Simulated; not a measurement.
# Atoms in P₄S₃

P₄S₃, orthorhombic, space group Pnma (No. 62), with a = 10.806 Å, b = 9.901 Å and c = 6.401 Å. Cell and atoms were relaxed with PBEsol.

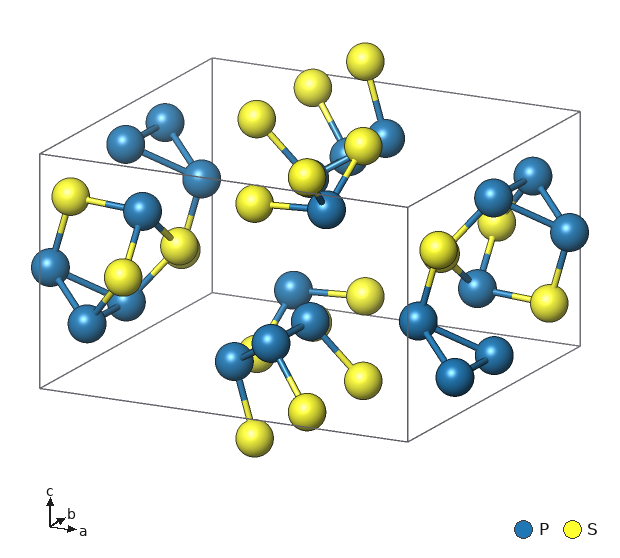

The frame is the conventional cell. Atoms beyond the cell are drawn where they complete the neighbours of those inside.

Of the 16 P atoms in the cell, 12 have two P and one S neighbours, 2.10–2.26 Å away. The other 4 have three S neighbours, 2.11 Å away. Each S is bound to two P. The bonds drawn end within small groups of atoms, which aren't bound to one another.

The conventional cell holds 4 formula units in 684.8 Å³, which makes a density of 2.13 g/cm³. The run says nothing on whether this crystal structure is the stable one.

Cost of the run (cell relaxation, PBEsol, P4S3, 28 atoms, k-mesh 3×3×4, cutoff 420 eV): 10 min of wall time on 4 threads of Arm Neoverse N1, shared host.
